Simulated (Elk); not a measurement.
# Collinear magnetic orders of MnO2 with Elk, part 2 of 2

Wanted: the moments of MnO2 and the energy of each order that was tried.

Elk 11.2.3 (patched build); PBE with U = 4.10 eV, J = 0.90 eV on Mn d; all-electron APW+lo, Dirac cores, scalar-relativistic bands.

So far. Step 2 (Start 1: ferro ++): After 31 cycles the largest moment stands at 2.73 μB.

## 3. Run 2 (antiferro +-)

Reversing part of the moments tests the sign of the couplings between them.

elk.in reads:

```
tasks
  0

xctype
  20

rgkmax
  7.0

nempty
  14

swidth
  0.002

reducebf
  0.6

epsengy
  1e-05

maxscl
  100

lmaxi
  2

spinpol
  .true.

sppath
  './'

avec
  8.18360254519 0.00000000000 0.00000000000
  0.00000000000 8.43254882875 0.00000000000
  0.00000000000 0.00000000000 5.40929719010

atoms
  2
  'Mn.in'
  2
  0.0000000000 0.0000000000 0.0000000000   0.000000 0.000000 -0.450000
  0.5000000000 0.5000000000 0.5000000000   0.000000 0.000000 0.450000
  'O.in'
  4
  0.7860076400 0.1770373300 0.5000000000   0.000000 0.000000 0.000000
  0.7139923600 0.6770373300 0.0000000000   0.000000 0.000000 0.000000
  0.2860076400 0.3229626700 0.0000000000   0.000000 0.000000 0.000000
  0.2139923600 0.8229626700 0.5000000000   0.000000 0.000000 0.000000

ngridk
  2 2 4

dft+u
  1 1
  1 2 0.150672 0.033074
```

Started as:

```sh
OMP_NUM_THREADS=2 elk
```

Numbers of over 12 decimals in the logs are rounded to 6 here.

The log of the run:

```text
Warning(gndstate): forces or DFT+U at lmaxo under 8 : 6
  [figures from our tests cut]: type lmaxo 8 and lmaxapw 10

--- INFO.OUT ---
┌─────────────────────────┐
│ Elk code version 11.2.3 │
└─────────────────────────┘

All units are atomic (Hartree, Bohr, etc.)

┌─────────────────────────────────────────────────┐
│ Ground-state run starting from atomic densities │
└─────────────────────────────────────────────────┘

Lattice vectors :
   8.183602545       0.000000000       0.000000000
   0.000000000       8.432548829       0.000000000
   0.000000000       0.000000000       5.409297190

Species : 1 (Mn)
 parameters loaded from : Mn.in
 name : manganese
 nuclear charge    :   -25.00000000
 electronic charge :    25.00000000
 atomic mass :    100145.9370
 muffin-tin radius :    2.000652092
 number of radial points in muffin-tin :    993
 inner part over the whole radius :   0.9870028520E-02
 number on inner part of muffin-tin    :    696
 approximate nuclear radius :   0.7074591925E-04
 number of mesh points to nuclear radius :    334
 atomic positions (lattice), magnetic fields (Cartesian) :
  1 :   0.00000000  0.00000000  0.00000000    0.00000000  0.00000000 -0.45000000
  2 :   0.50000000  0.50000000  0.50000000    0.00000000  0.00000000  0.45000000

Species : 2 (O)
 parameters loaded from : O.in
 name : oxygen
 nuclear charge    :   -8.000000000
 electronic charge :    8.000000000
 atomic mass :    29165.12205
 muffin-tin radius :    1.500489069
 number of radial points in muffin-tin :    593
 inner part over the whole radius :   0.9791069255E-02
 number on inner part of muffin-tin    :    405
 approximate nuclear radius :   0.5115538663E-04
 number of mesh points to nuclear radius :    175
 atomic positions (lattice), magnetic fields (Cartesian) :
  1 :  -0.21399236  0.17703733  0.50000000    0.00000000  0.00000000  0.00000000
  2 :  -0.28600764 -0.32296267  0.00000000    0.00000000  0.00000000  0.00000000
  3 :   0.28600764  0.32296267  0.00000000    0.00000000  0.00000000  0.00000000
  4 :   0.21399236 -0.17703733  0.50000000    0.00000000  0.00000000  0.00000000

Total number of atoms per unit cell :    6
Total muffin-tin volume :    123.6902184
 ratio of muffin-tin to unit cell volume :   0.3313531628

Spin treatment :
 spin-polarised
 global magnetic field (Cartesian) :    0.000000000       0.000000000       0.000000000
 collinear magnetisation in z-direction

Number of Bravais lattice symmetries :    8
Number of crystal symmetries         :    8
Crystal has inversion symmetry
Real symmetric eigensolver will be used

k-point grid :      2     2     4
k-point offset :    0.000000000       0.000000000       0.000000000
k-point set is reduced with full crystal symmetry group
Total number of k-points :       12

Muffin-tin radius times maximum |G+k| :    7.000000000
 using average radius
Maximum |G+k| for APW functions       :    4.198631052
Maximum (1/2)|G+k|²                   :    8.814251357
Maximum |G| for potential and density :    12.00000000
Constant for pseudocharge density :    6
 order of it for each species :   13  13
 order of it for pair densities of each species (exact exchange by exxq0 0: 13) :   13   7
Radial integration step length :    1

G-vector grid sizes :     32    35    21
Number of G-vectors :    10891

Maximum angular momentum used for
 APW functions            :    8
 outer part of muffin-tin :    6
 inner part of muffin-tin :    2

Number of empty states         :     84
Total number of valence states :    224
Total number of core states    :     28

Third-order local-orbitals added for an l without core states : T
Total number of local-orbitals :     78

Exchange-correlation functional :     20     0     0
 Perdew-Burke-Ernzerhof, Phys. Rev. Lett. 77, 3865 (1996)
 gradient requirement :    1
 generalised gradient approximation (GGA)

DFT+U calculation
 fully localised limit (FLL)
 see Phys. Rev. B 52, R5467 (1995)
 species : 1 (Mn), l = 2, U =   0.15067200, J =   0.03307400

Smearing type :    3
 Fermi-Dirac
Smearing width :   0.2000000000E-02
Effective electronic temperature (K) :    631.5500496

Mixing type :    3
 Broyden mixing, J. Phys. A: Math. Gen. 17, L317 (1984)

Kohn-Sham potential initialised from atomic data

┌──────────────────────────────┐
│ Self-consistent loop started │
└──────────────────────────────┘

┌─────────────────┐
│ Loop number : 1 │
└─────────────────┘

Energies :
 Fermi                       :     0.168234
 sum of occupied eigenvalues :     -1507.9761610232
 electron kinetic            :      2639.5585115615
 core electron kinetic       :      2341.6359744779
 Coulomb                     :     -5119.9607135865
 Coulomb potential           :     -3978.9869651249
 nuclear-nuclear             :     -449.80977523671
 electron-nuclear            :     -5374.6231400476
 Hartree                     :      704.47220169778
 Madelung                    :     -3130.4672310241
 xc potential                :     -168.29457298111
 xc effective B-field        :    -0.326723
 external B-field            :      0.000000
 exchange                    :     -135.12338861345
 correlation                 :     -3.352970
 DFT+U                       :     0.292778
 electron entropic           :    -0.49482589098580E-03
 total energy                :     -2618.5862775440
 (external B-field energy excluded from total)

Density of states at Fermi energy :    36.14031474
 (states/Hartree/unit cell)

Estimated indirect band gap :   0.4632160046E-02
 from k-point 4 to k-point 1
Estimated direct band gap   :   0.9320196407E-02
 at k-point 4

Charges :
 core                        :    28.00000000
 valence                     :    54.00000000
 interstitial                :    8.617648594
 muffin-tins (core leakage)
  species : 1 (Mn)
   atom 1                    :    21.96638031     ( -0.2135956052E-06)
   atom 2                    :    21.96638031     ( -0.2135956052E-06)
  species : 2 (O)
   atom 1                    :    7.362397694     (  0.1000010601E-06)
   atom 2                    :    7.362397694     (  0.1000010601E-06)
   atom 3                    :    7.362397694     (  0.1000010601E-06)
   atom 4                    :    7.362397694     (  0.1000010601E-06)
 total in muffin-tins        :    73.38235141
 total calculated charge     :    81.99787425
 total charge                :    82.00000000
 error                       :   0.2125754913E-02

Moments :
 interstitial                :  -0.1447987710E-15
 muffin-tins
  species : 1 (Mn)
   atom 1                    :    2.485076159
   atom 2                    :   -2.485076159
  species : 2 (O)
   atom 1                    :   0.1445487708E-01
   atom 2                    :  -0.1445487708E-01
   atom 3                    :  -0.1445487708E-01
   atom 4                    :   0.1445487708E-01
 total in muffin-tins        :    0.000000000
 total moment                :  -0.1447987710E-15

[... earlier loops left out ...]

┌──────────────────┐
│ Loop number : 27 │
└──────────────────┘

Energies :
 Fermi                       :     0.246301
 sum of occupied eigenvalues :     -1500.6244293865
 electron kinetic            :      2646.9550167108
 core electron kinetic       :      2341.1349649315
 Coulomb                     :     -5126.8315995447
 Coulomb potential           :     -3967.8891975430
 nuclear-nuclear             :     -449.80977523671
 electron-nuclear            :     -5399.4892201928
 Hartree                     :      722.46739588485
 Madelung                    :     -3142.8870007731
 xc potential                :     -179.32761667110
 xc effective B-field        :    -0.362631
 external B-field            :      0.000000
 exchange                    :     -135.36946874001
 correlation                 :     -3.381913
 DFT+U                       :     0.370981
 electron entropic           :    -0.35940225638107E-05
 total energy                :     -2618.2569871935
 (external B-field energy excluded from total)

Density of states at Fermi energy :   0.1029901895
 (states/Hartree/unit cell)

Estimated indirect band gap :   0.2959505640E-01
 from k-point 1 to k-point 1
Estimated direct band gap   :   0.2959505640E-01
 at k-point 1

Charges :
 core                        :    28.00000000
 valence                     :    54.00000000
 interstitial                :    8.804298369
 muffin-tins (core leakage)
  species : 1 (Mn)
   atom 1                    :    22.82658624     ( -0.2136216466E-06)
   atom 2                    :    22.82658624     ( -0.2136216466E-06)
  species : 2 (O)
   atom 1                    :    6.885632286     (  0.1104948670E-06)
   atom 2                    :    6.885632286     (  0.1104948670E-06)
   atom 3                    :    6.885632286     (  0.1104948670E-06)
   atom 4                    :    6.885632286     (  0.1104948670E-06)
 total in muffin-tins        :    73.19570163
 total calculated charge     :    81.99808825
 total charge                :    82.00000000
 error                       :   0.1911746470E-02

Moments :
 interstitial                :   0.3891520887E-17
 muffin-tins
  species : 1 (Mn)
   atom 1                    :    2.630905493
   atom 2                    :   -2.630905493
  species : 2 (O)
   atom 1                    :   0.3715452621E-01
   atom 2                    :  -0.3715452621E-01
   atom 3                    :  -0.3715452621E-01
   atom 4                    :   0.3715452621E-01
 total in muffin-tins        :    0.000000000
 total moment                :   0.3891520887E-17

┌──────────────────────────────┐
│ Self-consistent loop stopped │
└──────────────────────────────┘

Warning : forces or DFT+U at lmaxo under 8 : 6

Wrote STATE.OUT
```

Elapsed: 5.2 min, on 2 threads of Arm Neoverse V2, shared host; peak memory 0.22 GiB.

Spin moment in the muffin-tin sphere by atom:

```csv
atom,spin moment in the muffin-tin sphere (μB)
Mn1,2.63
Mn2,-2.63
O3,0.04
O4,-0.04
O5,-0.04
O6,0.04
```

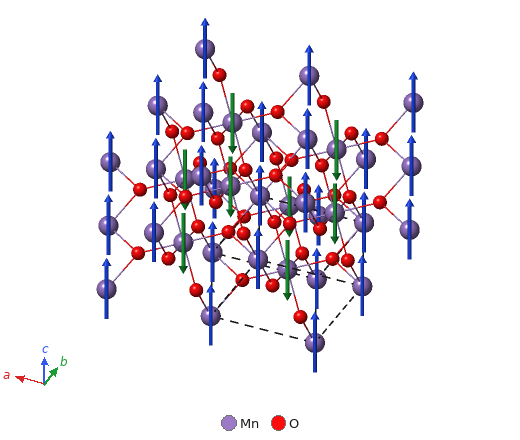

Spin moment in the muffin-tin sphere as arrows, the longest 2.63 μB. Up and down stand for the sign. Arrows give size and sign along the axis of quantisation, drawn up and down the page. The two directions have two colours. 2×2×2 cells are drawn. Some periodic images of atoms are drawn too.

Numbers from this step:

* density of states at the Fermi level: 0.003785 states/eV/cell
* moment between the spheres: 0 μB
* magnetization: 0 μB
* final state: antiferromagnetic

It lies 46.7 meV a seeded atom under the first start, and its largest moment is 2.63 μB against 2.73 μB.

## 4. Order 3, typed as no spin polarisation

This run holds no moments, which gives a state to set the others against.

elk.in, as its differences from that of step 3:

```diff
@@ -15,5 +15,2 @@
 
-reducebf
-  0.6
-
 epsengy
@@ -26,5 +23,2 @@
   2
-
-spinpol
-  .true.
 
@@ -42,4 +36,4 @@
   2
-  0.0000000000 0.0000000000 0.0000000000   0.000000 0.000000 -0.450000
-  0.5000000000 0.5000000000 0.5000000000   0.000000 0.000000 0.450000
+  0.0000000000 0.0000000000 0.0000000000   0.000000 0.000000 0.000000
+  0.5000000000 0.5000000000 0.5000000000   0.000000 0.000000 0.000000
   'O.in'
```

Started as:

```sh
OMP_NUM_THREADS=2 elk
```

The log of the run:

```text
Warning(gndstate): failed to reach self-consistency after 100 loops
Warning(gndstate): forces or DFT+U at lmaxo under 8 : 6
  [figures from our tests cut]: type lmaxo 8 and lmaxapw 10

--- INFO.OUT ---
┌─────────────────────────┐
│ Elk code version 11.2.3 │
└─────────────────────────┘

All units are atomic (Hartree, Bohr, etc.)

┌─────────────────────────────────────────────────┐
│ Ground-state run starting from atomic densities │
└─────────────────────────────────────────────────┘

Lattice vectors :
[...]
species : 2 (O)
   atom 1                    :    6.847857419     (  0.1088461432E-06)
   atom 2                    :    6.847857419     (  0.1088461432E-06)
   atom 3                    :    6.847857419     (  0.1088461432E-06)
   atom 4                    :    6.847857419     (  0.1088461432E-06)
 total in muffin-tins        :    73.21687424
 total calculated charge     :    81.99813183
 total charge                :    82.00000000
[...]
┌──────────────────────────────┐
│ Self-consistent loop stopped │
└──────────────────────────────┘

Warning : forces or DFT+U at lmaxo under 8 : 6

Wrote STATE.OUT

[key lines of the parts left out:]
total energy                :     -2618.0924324167
```

The job ended after 8.4 min (2 threads; peak memory 0.19 GiB).

No converged result was reached; the numbers in the log don't describe the system.

A smaller mixing step or another start is the usual next try.

After 100 loops the RMS change of the potential stands at 6e-04 Ha, and it does not fall steadily.

## 5. Energies of the orders

These are free energies at a smearing of 0.0544 eV, so its entropy term is in the differences. They are divided by the number of seeded atoms, so that cells of unlike size compare.

Orders:

```csv
start,final state,typed order kept,energy over the lowest (meV a seeded atom),largest sphere moment (μB),net moment (μB a primitive cell),DOS at the Fermi level (states/eV a primitive cell),mesh matched,CPU time (s)
ferro ++,ferromagnetic,yes,46.71,2.728,6.001,0.02639,yes,702.9
antiferro +-,antiferromagnetic,yes,0,2.631,0,0.003785,yes,583.9
```

## 6. Summary of results

```json
{
 "lowest state found": "antiferromagnetic (typed antiferro +-)",
 "largest site moment": "2.63 μB",
 "next state": "ferromagnetic, 46.7 meV a seeded atom higher"
}
```

In words: The lowest state found is antiferromagnetic, reached from the start antiferro +-, with moments up to 2.63 μB. The next state costs 47 meV a seeded atom. 1 start gave no converged result and is missing from the ranking; the run without spin is the one. Only 3 starts are shown; other collinear patterns, canted and longer-period orders are not. With a GGA and lmaxo under 10 this build's totals carry angular errors that reach some ten meV an atom in oxides, so smaller differences are in doubt.

[Logs and program files are shortened in this print: banners, set-up blocks, solver, clock and traceback lines can be left out without a mark of their own.]

[Logs are printed without paths, hosts, clocks, repeated set-up lines and the standing remarks that a program may print on its own settings, such as how far it seeks lower states.]

[Hosts, paths, dates, database ids (printed as entryN), source tags and the programs' standing remarks are cut or masked in the printed files.]

[Where a cell is said to come from a database of computed structures, the database is the Materials Project.]
